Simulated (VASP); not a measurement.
# MgTe: optical spectrum, part 3 of 3

Aim: the dielectric function of MgTe for independent particles, and its static limit with local fields. The cell is of the wurtzite type, one of the forms listed for this formula. The start is a cell from a database of measured crystal structures.

VASP 6.6.1, plane waves and PAW; the level of theory is named at each step.

So far. Step 2 (Ground state): The cell has a gap of 2.55 eV on this mesh and a pressure of +2.4 GPa, which holds the misfit of the given cell and coordinates with this functional, and any error of cutoff, mesh and data sets. Spin-orbit coupling is left out, which can shift or reorder these edges. Forces of up to 0.24 eV/Å remain in these settings. Step 4 (Static response with local fields): The mean electronic (clamped-ion) dielectric constant is 5.52.

### 5. Spectrum at PBE+SOC

This step: PBE, spin-orbit coupling; plane waves and PAW (Te, Mg) (VASP 6.6.1).

The spectrum is made again with PBE and spin-orbit coupling, on a coarser mesh.

INCAR reads:

```
SYSTEM = MgTe
PREC = Accurate
ENCUT = 400
EDIFF = 1E-07
NELM = 100
ISMEAR = 0
SIGMA = 0.05
LREAL = .FALSE.
ALGO = Normal
GGA = PE
LNONCOLLINEAR = .TRUE.
MAGMOM = 0 0 0 0 0 0 0 0 0 0 0 0
NBANDS = 136
GGA_COMPAT = .FALSE.
LASPH = .TRUE.
LSORBIT = .TRUE.
LWAVE = .FALSE.
LCHARG = .FALSE.
KPAR = 4
LOPTICS = .TRUE.
NEDOS = 2000
CSHIFT = 0.1
```

POSCAR reads:

```
MgTe
1.0
    4.5200000000      0.0000000000      0.0000000000
   -2.2600000000      3.9144348251      0.0000000000
    0.0000000000      0.0000000000      7.3300000000
Te Mg
2 2
Direct
    0.6666666667      0.3333333333      0.8850000000
    0.3333333333      0.6666666667      0.3850000000
    0.6666666667      0.3333333333      0.5000000000
    0.3333333333      0.6666666667      0.0000000000
```

KPOINTS reads:

```
Automatic mesh
0
Gamma
6 6 4
0 0 0
```

PAW data sets: Te and Mg (PBE family, release 64).

Command:

```bash
$ mpirun -np 4 vasp_ncl
```

Output:

```text
[... set-up lines as in an earlier step ...]
 entering main loop
       N       E                     dE             d eps       ncg     rms          rms(c)
DAV:   1     0.516389324705E+02    0.51639E+02   -0.31758E+03  7616   0.147E+02
DAV:   2    -0.102428676162E+02   -0.61882E+02   -0.56363E+02  9232   0.441E+01
DAV:   3    -0.132554412146E+02   -0.30126E+01   -0.29681E+01  9224   0.980E+00
DAV:   4    -0.132901762365E+02   -0.34735E-01   -0.34718E-01  9016   0.996E-01
DAV:   5    -0.132909124304E+02   -0.73619E-03   -0.73615E-03  8968   0.151E-01    0.558E+00
DAV:   6    -0.129553943777E+02    0.33552E+00   -0.26951E-02  8648   0.607E-01    0.349E+00
DAV:   7    -0.129050863092E+02    0.50308E-01   -0.65018E-02  9136   0.425E-01    0.263E+00
DAV:   8    -0.129132955918E+02   -0.82093E-02   -0.13225E-02  9128   0.223E-01    0.949E-01
DAV:   9    -0.129140716327E+02   -0.77604E-03   -0.17248E-03  8576   0.105E-01    0.263E-01
DAV:  10    -0.129140183911E+02    0.53242E-04   -0.36918E-04  8672   0.283E-02    0.647E-02
DAV:  11    -0.129141050428E+02   -0.86652E-04   -0.16955E-05  8752   0.685E-03    0.428E-02
DAV:  12    -0.129142150786E+02   -0.11004E-03   -0.83748E-05  8480   0.152E-02    0.225E-02
DAV:  13    -0.129142160366E+02   -0.95803E-06   -0.27659E-06  8672   0.242E-03    0.573E-03
DAV:  14    -0.129142170312E+02   -0.99457E-06   -0.15970E-06  8448   0.205E-03    0.473E-03
DAV:  15    -0.129142172899E+02   -0.25864E-06   -0.51015E-08  9520   0.363E-04    0.261E-03
DAV:  16    -0.129142174037E+02   -0.11388E-06   -0.28054E-09  7312   0.895E-05    0.157E-03
DAV:  17    -0.129142175877E+02   -0.18396E-06   -0.82242E-09  8056   0.146E-04    0.142E-04
DAV:  18    -0.129142175907E+02   -0.30278E-08   -0.32109E-10  4504   0.295E-05
   1 F= -.12914218E+02 E0= -.12914218E+02  d E =-.158087E-10  mag=    -0.0000     0.0000     0.0000
 optical routines
 imaginary and real dielectric function
 recalculating local potential from charge density
 direction            1
 direction            2
 direction            3
```

Run time: 2.4 min. Hardware: 4 MPI ranks of Intel Xeon 6975P-C (Granite Rapids), shared host; peak memory 3 GiB; 9.4 min of CPU time.

Parts of OUTCAR (step 5):

```text
   k-points           NKPTS =     28   k-points in BZ     NKDIM =     28   number of bands    NBANDS=    136

   NELECT =      16.0000    total number of electrons

 E-fermi :   2.7182

 k-point     1 :       0.0000    0.0000    0.0000
  band No.  band energies     occupation
    ...
     12       1.8748      1.00000
     13       2.4083      1.00000
     14       2.4083      1.00000
     15       2.5162      1.00000
     16       2.5162      1.00000
     17       4.8455      0.00000
     18       4.8455      0.00000
     19       5.1908      0.00000
     20       5.1908      0.00000
     21       7.4695      0.00000
    ...

  Total        2.3531196      2.3531196      1.2263810      0.0000000      0.0000000     -0.0000000
  in kB       29.0698713     29.0698713     15.1504148      0.0000000      0.0000000     -0.0000000
  external PRESSURE =      24.4300525 kB  Pullay stress =       0.0000000 kB

 POSITION                                       TOTAL-FORCE (eV/Angst)
 -----------------------------------------------------------------------------------
      2.26000      1.30481      6.48705        -0.000000      0.000000     -0.234637
     -0.00000      2.60962      2.82205         0.000000     -0.000000     -0.234637
      2.26000      1.30481      3.66500         0.000000     -0.000000      0.234637
     -0.00000      2.60962      0.00000        -0.000000      0.000000      0.234637
 -----------------------------------------------------------------------------------
    total drift:                                0.000000     -0.000000      0.000058

  FREE ENERGIE OF THE ION-ELECTRON SYSTEM (eV)
  ---------------------------------------------------
  free  energy   TOTEN  =       -12.9142175907 eV

  energy  without entropy=      -12.9142175907  energy(sigma->0) =      -12.91421759

 plasma frequency squared (from intraband transitions) (eV^2)
  --------------------------------------------------------------------------------------
       0.000       0.000       0.000
       0.000       0.000       0.000
       0.000       0.000       0.000

 Spin-Orbit-Coupling matrix elements
 Ion:    1  E_soc:     -0.1778913
 Ion:    2  E_soc:     -0.1778913
 Ion:    3  E_soc:     -0.0001656
 Ion:    4  E_soc:     -0.0001656

[... 7 parts as in an earlier step ...]

[... 8 further parts left out ...]
```

LASPH is switched on together with spin-orbit coupling, so the change from the scalar run holds both.

Numbers from this step:

```
free energy (TOTEN)            : -12.91 eV
Fermi energy                   : 2.718 eV
pressure                       : 2.443 GPa
gap on the k-mesh              : 2.329 eV
least direct gap on the k-mesh : 2.329 eV
```

On-site spin-orbit energy by atom:

| atom | on-site spin-orbit energy (eV) |
| --- | --- |
| Te1 | -0.178 |
| Te2 | -0.178 |
| Mg3 | 0.000 |
| Mg4 | 0.000 |

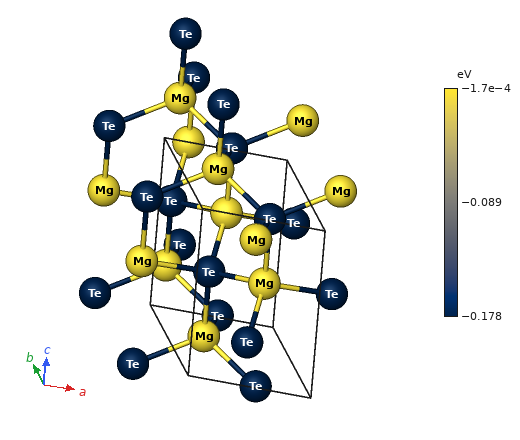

Atoms coloured by on-site spin-orbit energy. 1×2×1 cells are drawn. Some periodic images of atoms are drawn too.

The imaginary dielectric function has structure finer than the step of the table below, so its rows give means over 1 eV, whole bins alone (the curve runs from 0 to 25.0 eV). Peaks (eV: height): xx 4.4: 21.3; zz 4.4: 20.1.

Absorption under the direct gap is the tail of the CSHIFT broadening, and fine structure depends on the mesh. The imaginary dielectric function by photon energy; means over each step:

| photon energy (eV) | xx | zz |
| --- | --- | --- |
| 1 | 0.0528 | 0.0557 |
| 2 | 0.357 | 0.489 |
| 3 | 1.52 | 1.38 |
| 4 | 9.51 | 9.83 |
| 5 | 9.65 | 10.7 |
| 6 | 9.12 | 7.59 |
| 7 | 5.35 | 5.09 |
| 8 | 2.43 | 2.76 |
| 9 | 1.60 | 1.44 |
| 10 | 0.913 | 0.953 |
| 11 | 0.641 | 0.703 |
| 12 | 0.457 | 0.440 |
| 13 | 0.425 | 0.412 |
| 14 | 0.339 | 0.350 |
| 15 | 0.357 | 0.306 |
| 16 | 0.221 | 0.236 |
| 17 | 0.188 | 0.197 |
| 18 | 0.148 | 0.152 |
| 19 | 0.116 | 0.120 |
| 20 | 0.0908 | 0.0831 |
| 21 | 0.0685 | 0.0657 |
| 22 | 0.0463 | 0.0536 |
| 23 | 0.0368 | 0.0361 |
| 24 | 0.0243 | 0.0272 |

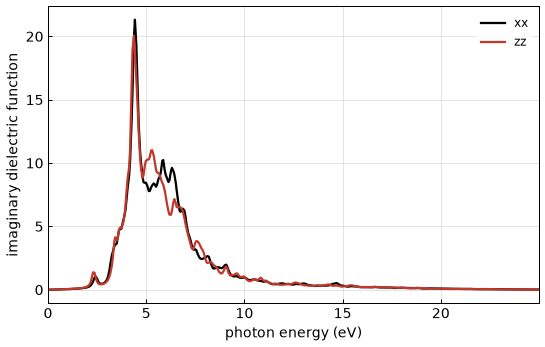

Imaginary dielectric function against photon energy.

Table of real dielectric function by photon energy:

| photon energy (eV) | xx | zz |
| --- | --- | --- |
| 0 | 6.14 | 6.17 |
| 1 | 6.38 | 6.42 |
| 2 | 7.38 | 7.53 |
| 3 | 9.88 | 9.67 |
| 4 | 13.1 | 13.8 |
| 5 | 1.21 | 2.46 |
| 6 | -0.694 | -2.49 |
| 7 | -4.38 | -3.71 |
| 8 | -2.28 | -3.08 |
| 9 | -1.63 | -1.39 |
| 10 | -1.20 | -1.28 |
| 11 | -0.757 | -0.821 |
| 12 | -0.393 | -0.328 |
| 13 | -0.166 | -0.245 |
| 14 | 0.0434 | 0.0583 |
| 15 | 0.00547 | 0.132 |
| 16 | 0.159 | 0.191 |
| 17 | 0.272 | 0.280 |
| 18 | 0.351 | 0.337 |
| 19 | 0.382 | 0.384 |
| 20 | 0.458 | 0.453 |
| 21 | 0.509 | 0.521 |
| 22 | 0.559 | 0.571 |
| 23 | 0.600 | 0.597 |
| 24 | 0.636 | 0.643 |

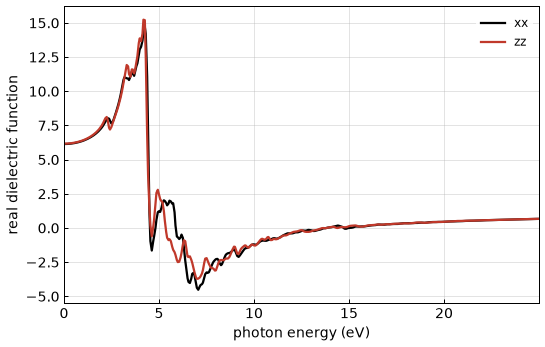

Real dielectric function, plotted against photon energy.

### 6. Results

```yaml
pbe_independent_particles: eps xx at zero frequency 5.98, centre of weight of eps2 xx, over the range kept, at 6.31 eV, mesh 8×8×5
pbe_with_spin_orbit_coupling_independent_particles: eps xx at zero frequency 6.14, centre of weight of eps2 xx, over the range kept, at 6.25 eV, mesh 6×6×4
pbe_with_local_fields: eps 5.47, 5.47, 5.63
```

**Reading.** Local fields, and the bands above those summed, take the mean static value from 6.02 to 5.52. Excitons and quasiparticle shifts are absent, so the onset can't be set against measurement and its shape can differ. The atoms weren't relaxed and carry forces of up to 0.24 eV/Å at PBE in the first static run, so the numbers belong to the given coordinates, and a relaxation would change them.

[Lines on the potential files, build, host, timing and source positions are cut from VASP's logs without a mark.]

[Logs are printed without paths, hosts, clocks, repeated set-up lines and the standing remarks that a program may print on its own settings, such as how far it seeks lower states.]

[Hosts, paths, dates, database ids (printed as entryN), source tags and the programs' standing remarks are cut or masked in the printed files.]
